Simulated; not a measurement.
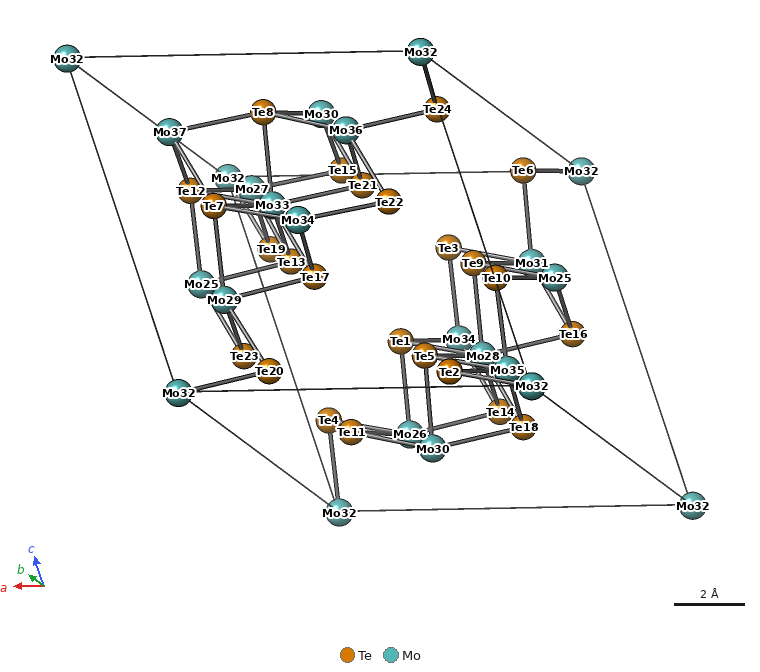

**Figure 1.** The structure (ball-and-stick view of the cell of the calculation, seen at an oblique angle; atoms are numbered from 1 in the order of the input). An atom can appear more than once, as a periodic image. Near neighbours in the periodic cell (some may lie outside the picture): Te has 3 Mo at 2.70 to 2.74 Å; Te has 4 Mo at 2.74 to 2.81 Å; Mo has 6 Te at 2.70 to 2.81 Å.

# Run report: Mo₁₃Te₂₄ (charge +2), single-point calculation (part 1 of 2)

- system: Mo₁₃Te₂₄ (defect cell, 37 atoms in the cell, total charge +2)
- method: DFT, PBE, dispersion d3bj, plane waves, PAW, spin-polarised

The structure derives from a Materials Project entry. Figures and captions count atoms from 1; the log counts them from 0 in places.

## Output
```
Engine: dft, x86_64-unknown-linux-gnu
Pseudopotentials: kind: paw
Pseudopotential: Te, paw, valence charge 16, recommended cutoff 420 eV (normal), Te.paw
Pseudopotential: Mo, paw, valence charge 14, recommended cutoff 420 eV (normal), Mo.paw
Functional definition: PBE
  parameter kappa = 0.804
  parameter beta = 0.06672455060314922
  exchange = pbe_x(kappa = kappa, mu = beta*pi^2/3)
  correlation = pbe_c(beta = beta)
Crystal: 37 atoms, lattice volume = 967.987 Å³
Basis set: ecut = 420 eV, 18919 PW (Γ), exchange–correlation on 288×288×288 points (64 copies of the dense FFT grid, shifted against one another)
Bands: 341, of which v1, the nominal top of the filled ones, is band 282 counted from 1 (281 counted from 0)
Symmetry: 1 space group operations
k-points: 4 of 8 (time reversal used)
Non-local potential: Te, projectors of the file, l = 0: 2, l = 1: 2, l = 2: 2, l = 3: 2
Non-local potential: Mo, projectors of the file, l = 0: 3, l = 1: 2, l = 2: 2, l = 3: 1
PAW form: soft (Blöchl's): semilocal exchange-correlation on the pseudo side does not see the compensation charge
PAW one-centre angular grid: Te, 590 points (default); XC on 64 Gauss nodes
PAW one-centre angular grid: Mo, 590 points (default); XC on 64 Gauss nodes
Initial density: superposition of atomic densities (chi_scale 0.1, normalization cell)
Starting moments: Σ|m| = 4 μB on 1 of 37 sites
Initial wavefunctions: pseudopotential atomic-orbital guess
Functional: x = pbe(κ = 0.804, μ = 0.2195149727645171), c = pbe(β = 0.06672455060314922)
SCF iter   1: F=—  HF=-232003.210952 eV  |F-HF|=—  |Δ(HF+E_count)|=         —  Δρ=2.41e-2 (↑2.41e-2 ↓2.14e-2)  dr2=2.70e1  dr2_m=6.11e-1  M=2.389 μB ∫|m|=2.873 μB  β_m=0.30  ethr=3.10e-3  ⟨swp⟩=6.0  Hψ=9890  notcnv=0  defer=8
Mixer restart at iter 1: flushing history
preconditioner: auto → Resta (q_TF=auto, 2.493 Å⁻¹)  ε∞=6.8  [insulator: Δε(μ)=0.024 eV  Ē_g=7.352 eV  σ=0.010 eV  W_gap=0.59  n_scr=258 (ndim 8)  ℏωp=17.7 eV  f_vac=0.072  D(μ)=40.86/eV (n_scr^D=360)  ε∞_Penn≈6.8]
spin=Collinear: Resta preconditioning applied to the charge; magnetization (m = ρ↑ − ρ↓) channel mixes plain (no charge-response kernel on spin).
SCF iter   2: F=—  HF=-231999.051812 eV  |F-HF|=—  |Δ(HF+E_count)|=    4.16e0  Δρ=1.56e-2 (↑1.56e-2 ↓1.34e-2)  dr2=1.37e1  dr2_m=3.91e-1  M=2.000 μB ∫|m|=2.736 μB  β_m=0.50  ethr=3.10e-3  ⟨swp⟩=2.0  Hψ=3182  notcnv=0  defer=431
SCF iter   3: F=—  HF=-231996.042116 eV  |F-HF|=—  |Δ(HF+E_count)|=    3.01e0  Δρ=7.10e-3 (↑6.44e-3 ↓7.10e-3)  dr2=2.41e0  dr2_m=5.32e-2  M=2.000 μB ∫|m|=2.589 μB  β_m=0.56  ethr=2.44e-3  ⟨swp⟩=2.5  Hψ=3421  notcnv=0  defer=431
SCF iter   4: F=—  HF=-231995.577745 eV  |F-HF|=—  |Δ(HF+E_count)|=   4.64e-1  Δρ=2.48e-3 (↑2.33e-3 ↓2.48e-3)  dr2=5.70e-1  dr2_m=3.23e-3  M=2.000 μB ∫|m|=2.532 μB  β_m=0.62  ethr=4.27e-4  ⟨swp⟩=2.9  Hψ=3943  notcnv=0  defer=434
SCF iter   5: F=—  HF=-231995.600783 eV  |F-HF|=—  |Δ(HF+E_count)|=   2.30e-2  Δρ=2.78e-3 (↑2.71e-3 ↓2.78e-3)  dr2=9.02e-1  dr2_m=1.41e-3  M=2.000 μB ∫|m|=2.504 μB  β_m=0.50  ethr=1.01e-4  ⟨swp⟩=3.0  Hψ=3967  notcnv=0  defer=434
SCF iter   6: F=—  HF=-231995.542333 eV  |F-HF|=—  |Δ(HF+E_count)|=   5.85e-2  Δρ=7.49e-4 (↑6.82e-4 ↓7.49e-4)  dr2=3.34e-2  dr2_m=4.89e-4  M=2.000 μB ∫|m|=2.493 μB  β_m=0.75  ethr=1.01e-4  ⟨swp⟩=2.4  Hψ=2899  notcnv=0  defer=434
SCF iter   7: F=—  HF=-231995.564687 eV  |F-HF|=—  |Δ(HF+E_count)|=   2.24e-2  Δρ=4.82e-4 (↑4.65e-4 ↓4.82e-4)  dr2=2.23e-2  dr2_m=1.02e-4  M=2.000 μB ∫|m|=2.473 μB  β_m=0.71  ethr=5.93e-6  ⟨swp⟩=3.0  Hψ=4998  notcnv=0  defer=434
SCF iter   8: F=—  HF=-231995.566877 eV  |F-HF|=—  |Δ(HF+E_count)|=   2.19e-3  Δρ=4.00e-4 (↑4.00e-4 ↓3.77e-4)  dr2=1.55e-2  dr2_m=3.85e-5  M=2.000 μB ∫|m|=2.469 μB  β_m=0.62  ethr=3.96e-6  ⟨swp⟩=2.1  Hψ=3156  notcnv=0  defer=434
SCF iter   9: F=—  HF=-231995.567624 eV  |F-HF|=—  |Δ(HF+E_count)|=   7.47e-4  Δρ=1.29e-4 (↑1.29e-4 ↓1.22e-4)  dr2=1.55e-3  dr2_m=2.49e-6  M=2.000 μB ∫|m|=2.466 μB  β_m=0.71  ethr=2.75e-6  ⟨swp⟩=2.0  Hψ=3155  notcnv=0  defer=434
SCF iter  10: F=—  HF=-231995.568319 eV  |F-HF|=—  |Δ(HF+E_count)|=   6.95e-4  Δρ=1.18e-4 (↑1.18e-4 ↓1.08e-4)  dr2=1.49e-3  dr2_m=8.49e-7  M=2.000 μB ∫|m|=2.465 μB  β_m=0.55  ethr=2.75e-7  ⟨swp⟩=2.0  Hψ=3419  notcnv=0  defer=434
SCF iter  11: F=—  HF=-231995.568319 eV  |F-HF|=—  |Δ(HF+E_count)|=   2.83e-7  Δρ=3.35e-5 (↑3.13e-5 ↓3.35e-5)  dr2=6.08e-5  dr2_m=8.95e-7  M=2.000 μB ∫|m|=2.465 μB  β_m=0.64  ethr=2.64e-7  ⟨swp⟩=1.0  Hψ=2728  notcnv=0  defer=434
SCF iter  12: F=—  HF=-231995.568411 eV  |F-HF|=—  |Δ(HF+E_count)|=   9.14e-5  Δρ=1.36e-5 (↑1.18e-5 ↓1.36e-5)  dr2=8.56e-6  dr2_m=2.21e-7  M=2.000 μB ∫|m|=2.464 μB  β_m=0.78  ethr=1.08e-8  ⟨swp⟩=2.0  Hψ=3608  notcnv=0  defer=434
SCF iter  13: F=—  HF=-231995.568426 eV  |F-HF|=—  |Δ(HF+E_count)|=   1.50e-5  Δρ=1.30e-5 (↑1.23e-5 ↓1.30e-5)  dr2=1.78e-5  dr2_m=5.99e-8  M=2.000 μB ∫|m|=2.464 μB  β_m=0.78  ethr=1.52e-9  ⟨swp⟩=2.0  Hψ=4936  notcnv=0  defer=434
SCF iter  14: F=—  HF=-231995.568426 eV  |F-HF|=—  |Δ(HF+E_count)|=   1.55e-7  Δρ=6.14e-6 (↑6.14e-6 ↓5.92e-6)  dr2=3.74e-6  dr2_m=2.79e-8  M=2.000 μB ∫|m|=2.464 μB  β_m=0.68  ethr=1.52e-9  ⟨swp⟩=2.0  Hψ=3352  notcnv=0  defer=434
SCF iter  15: F=—  HF=-231995.568426 eV  |F-HF|=—  |Δ(HF+E_count)|=   3.64e-8  Δρ=2.94e-6 (↑2.63e-6 ↓2.94e-6)  dr2=7.68e-7  dr2_m=8.89e-9  M=2.000 μB ∫|m|=2.464 μB  β_m=0.62  ethr=6.64e-10  ⟨swp⟩=2.0  Hψ=3117  notcnv=0  defer=434
SCF iter  16: F=—  HF=-231995.568426 eV  |F-HF|=—  |Δ(HF+E_count)|=   4.20e-8  Δρ=2.34e-6 (↑2.34e-6 ↓1.78e-6)  dr2=4.57e-7  dr2_m=3.58e-9  M=2.000 μB ∫|m|=2.464 μB  β_m=0.52  ethr=1.36e-10  ⟨swp⟩=2.0  Hψ=3387  notcnv=0  defer=434
SCF iter  17: F=—  HF=-231995.568426 eV  |F-HF|=—  |Δ(HF+E_count)|=   5.03e-9  Δρ=1.08e-6 (↑1.08e-6 ↓9.98e-7)  dr2=1.19e-7  dr2_m=1.63e-9  M=2.000 μB ∫|m|=2.464 μB  β_m=0.76  ethr=8.10e-11  ⟨swp⟩=1.0  Hψ=2728  notcnv=0  defer=434
SCF iter  18: F=-231995.568426 eV  HF=-231995.568426 eV  |F-HF|=1.74e-8  |Δ(HF+E_count)|=   5.12e-9  Δρ=6.29e-7 (↑6.29e-7 ↓5.01e-7)  dr2=2.56e-8  dr2_m=6.67e-10  M=2.000 μB ∫|m|=2.464 μB  ethr=1.77e-11  ⟨swp⟩=11.8  Hψ=13690  notcnv=0
SCF 1 converged in 18 iterations: F = -231995.568426 eV  dr2 = 2.56e-8
  greatest PAW one-centre occupation: 0.998 electrons in one spin orbital (limit 2), on the Mo atom at site 36 (counted from 0), in its partial waves of l = 0
```

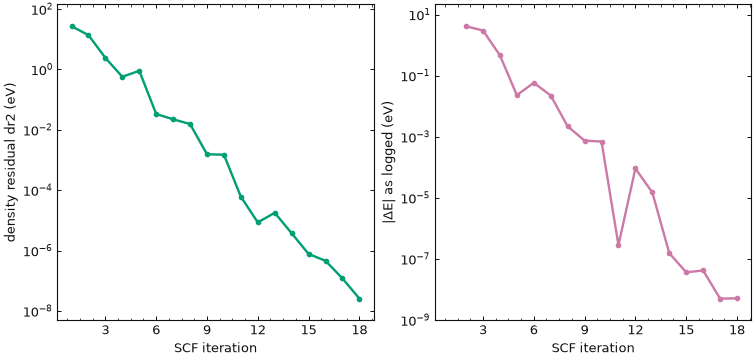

**Figure 2.** Convergence of the self-consistent field: density residual dr2 and size of the energy change against the SCF iteration. The residual comes down, with one marked jump up, by a factor of about 2, at step 13.

```
SCF converged after 18 iterations
Magnetization: 2.0000 μB (283.0000 up, 281.0000 down)
Absolute magnetization: 2.4850 μB (∫|ρ↑−ρ↓|, with the PAW one-centre terms)
Spin contamination: 0.0846 ħ² per cell (⟨S²⟩ above its minimum at these occupations)
Per-site moments (μB) at R_I (Å): [(0.0007587771623218541, 1.119466938876013), (-0.0006625396817222989, 1.1177428622133403), (-0.00347483646982444, 1.1125782098523098), (-0.0008461214104079486, 1.1177999463259234), (0.001925978991853732, 1.1203352242567959), (-0.00027135937919641037, 1.1164888421990364), (0.0014791686012315998, 1.1295941185377454), (0.0020897306526100664, 1.1304595913801754), (0.0014533070828245955, 1.1191775126499166), (-0.0022153259522657864, 1.1140325055002087), (-0.002065266938658266, 1.113236024070186), (-0.0012953003052830312, 1.1302357456498595), (-0.0007391589593827188, 1.117731013923834), (0.0007106023573335352, 1.1193416356724286), (-0.0034736214905879345, 1.1127693980479652), (0.0018344199662015254, 1.120330228411177), (-0.0007966856116094621, 1.1177472324385145), (0.0015932096907849325, 1.1193010976025346), (0.0023256960427046262, 1.1302461899469318), (0.001086388359105019, 1.129662997402043), (-0.0002523299304811213, 1.1165127387360678), (-0.002224244259879228, 1.1129567295776868), (-0.0020567858780588867, 1.1141452867199497), (-0.0012319148721262883, 1.1301086592017116), (0.01721564373191421, 1.11927155544042), (0.0011829055492321, 1.1182829169110338), (-0.006040941028245033, 1.1127693980479652), (0.011188552749372964, 1.1191775126499166), (-0.008789265464316201, 1.1140325055002087), (0.005525574842848604, 1.1197584429210026), (0.0034556557871791454, 1.1195904440311295), (0.023299443580053845, 1.1164888421990364), (0.02310251247752941, 1.1165127387360678), (-0.00038744817018297056, 1.1184741832349339), (0.017555646661349497, 1.119515097015464), (-0.005712970039221469, 1.1125782098523098), (1.4550466913212599, 1.157079674689607)]
Free energy (F): -231995.568426 eV
Harris-Foulkes:  -231995.568426 eV  (|F-HF|=1.74e-8)
Internal energy: -231995.568426 eV  (E = F + TS)
E sigma→0 (E₀):  -231995.568426 eV
Fermi energy:    12.026278 eV
--- Per-component energies (eV) ---
  E_band       = -7518.671949
  E_kinetic    = 10066.520706
  E_local      = -52941.464923  (includes V_loc(G=0)·N_el)
  E_nonlocal   = -5574.038578
  E_hartree    = 28699.821139
  E_xc         = -5356.056874
  E_vxc        = -5461.609882  (∫ρ·V_xc dr)
  E_paw        = -153525.061123  (= ΣΔE_a)
  E_vpaw       = -11007.723403  (= ΣTr[D̂ρ^β])
  E_aug_tail   = -0.003935  (compensation charges beyond the density's cutoff)
  E_ewald      = -53346.204465
  E_disp       = -19.080373  (pairwise vdW)
  E_smearing   = -0.000000  (= −TS)
  E_closure    = 0.000000  (closes the sum)
  E_deformation_potential = 34.769914  (in the stress; not in F)
  Σ components = -231995.568426   (vs F -231995.568426, Δ=0.00e0)
--- Forces (eV/Å), atoms counted from 1 ---
  atom   1  Te     0.00117046    -0.00028950    -0.00121193
  atom   2  Te     0.00516783    -0.00125413    -0.00185986
  atom   3  Te     0.00620650     0.00553269     0.00145604
  atom   4  Te     0.00046182    -0.00586317     0.00009213
  atom   5  Te     0.00114986     0.00073889    -0.00016244
  atom   6  Te    -0.00032153    -0.00071428     0.00046008
  atom   7  Te    -0.01222384     0.00441729    -0.00201797
  atom   8  Te    -0.00542647    -0.01124200    -0.00124323
  atom   9  Te     0.00205904     0.00244478    -0.00084009
  atom  10  Te     0.00385639    -0.00201742    -0.00114579
  atom  11  Te    -0.00043509     0.00258687     0.00120199
  atom  12  Te    -0.00261000     0.00167164     0.00715626
  atom  13  Te    -0.00293856     0.00111923     0.00325355
  atom  14  Te     0.00143625    -0.00083048     0.00064545
  atom  15  Te     0.00093744     0.00344669    -0.00040804
  atom  16  Te     0.00464136     0.00072495     0.00158517
  atom  17  Te    -0.00502639     0.00338257    -0.00129287
  atom  18  Te     0.00350223    -0.00215195    -0.00074222
  atom  19  Te    -0.00528865     0.00232317     0.00558112
  atom  20  Te    -0.00346553    -0.01131899     0.00032667
  atom  21  Te    -0.00330762     0.00099501    -0.00048234
  atom  22  Te     0.00065038     0.00143127    -0.00039771
  atom  23  Te     0.00240634     0.00098185     0.00040128
  atom  24  Te    -0.00057760    -0.00303981    -0.00394753
  atom  25  Mo    -0.00227745    -0.00134373    -0.00246847
  atom  26  Mo    -0.00126603     0.00510082    -0.00272148
  atom  27  Mo     0.00120956    -0.00389786    -0.00482419
  atom  28  Mo    -0.00337471    -0.00252731    -0.00012672
  atom  29  Mo     0.00412518     0.00172554     0.00177270
  atom  30  Mo     0.00264705    -0.00243178    -0.00203429
  atom  31  Mo    -0.00272542     0.00315180     0.00050215
  atom  32  Mo     0.00227797     0.00595542    -0.00026252
  atom  33  Mo     0.00601130     0.00076257    -0.00265474
  atom  34  Mo     0.00182831    -0.00570715     0.00189926
  atom  35  Mo    -0.00390144     0.00260076     0.00312322
  atom  36  Mo    -0.00320690     0.00057224     0.00246304
  atom  37  Mo     0.00662574     0.00296970    -0.00107530
  max |Σ_I F_I| component: 6.21e-6 eV/Å
--- Band table (eV; the first three rows and the last of 8) ---
  k-point 0 ↑: bands = ["-49.5164", "-49.1978", "-49.1972", "-49.1787", "-49.1778", "-49.1773", "-49.1737", "-49.1731", "-49.1581", "-49.1554", ... 131 levels left out ..., "-23.3316", "-23.3172", "-23.3167", "-23.3047", "-23.3025", "-23.2984", "-23.2942", "-23.2920", "-23.2899", "-23.2806", "-23.2750", "-23.2712", "-23.2684", "-23.2571", "-23.2469", "-23.2440", "-23.2359", "-23.2320", "-23.2277", "-23.2175", "-23.2119", "-23.2085", "-23.2050", "-23.2048", "-23.1935", "-23.1915", "-23.1869", "-23.1821", "-23.1772",
      "-23.1447", "-23.1426", "-1.2668", "-0.4854", "-0.2337", "-0.2295", "-0.1864", "-0.1026", "-0.0899", "-0.0508", "0.2750", "0.2767", "0.3381", "0.4546", "0.5240", "0.5252", "0.8469", "0.8562", "0.9074", "1.0636", "1.0704", "1.1443", "1.2005", "1.2920", "1.3373", "1.4384", "5.7578", "5.9519", "5.9605", "6.2484", "6.4972", "6.7321", "6.7516", "6.8578", "6.8726", "6.9559", "7.0068", "7.0594", "7.0878", "7.1017",
      "7.4209", "7.4658", "7.4949", "7.5898", "7.6004", "7.7348", "7.7899", "7.9213", "7.9631", "8.0010", "8.0104", "8.0517", "8.1642", "8.1827", "8.2782", "8.2935", "8.3225", "8.3273", "8.4107", "8.4678", "8.4841", "8.5134", "8.6259", "8.6466", "8.7964", "8.8210", "8.8362", "9.0015", "9.0671", "9.1071", "9.2142", "9.2231", "9.2798", "9.2822", "9.3154", "9.4385", "9.5030", "9.5372", "9.7825", "9.8517",
      "9.8791", "9.9471", "9.9615", "9.9861", "9.9929", "10.0462", "10.1000", "10.1121", "10.1560", "10.2509", "10.5112", "10.5752", "10.6647", "10.6963", "10.7341", "10.7916", "10.8464", "10.8525", "10.9125", "10.9184", "10.9512", "11.0484", "11.0578", "11.0820", "11.1467", "11.1531", "11.2396", "11.2606", "11.2923", "11.3748", "11.5096", "11.5565", "11.6205", "12.2731", "12.3239", "12.4051", "12.5841", "12.6615", "12.6649", "12.7563",
      "12.9278", "12.9644", "12.9906", "13.0330", "13.0521", "13.0909", "13.1212", "13.1451", "13.2810", "13.2829", "13.2914", "13.3063", "13.3473", "13.3729", "13.3795", "13.4775", "13.4826", "13.4874", "13.6436", "13.7241", "13.7545", "13.8774", "13.9042", "14.0695", "14.4238", "14.5150", "14.6310", "14.6527", "14.7247", "14.7363", "14.7890", "14.7975", "14.8277", "15.0138", "15.0224", "15.1146", "15.1966", "15.2319", "15.2455", "15.2770",
      "15.3998", "15.4455", "15.6161", "15.6315", "15.6414", "15.9440", "16.1315", "16.2288", "17.0485", "17.2134", "17.3883"]
```

Time and hardware: the run behind this (37 atoms in its input) took 1.8 min of wall time on 4 threads of Intel Xeon 6975P-C (Granite Rapids), with a peak memory of 6.8 GiB. The command was `dft run input.yaml --threads 4 --pin off --max-ram 10240MiB --backend cpu --events-out ev --progress --plain --runs-dir out`. The host was shared, and the program was a development build.
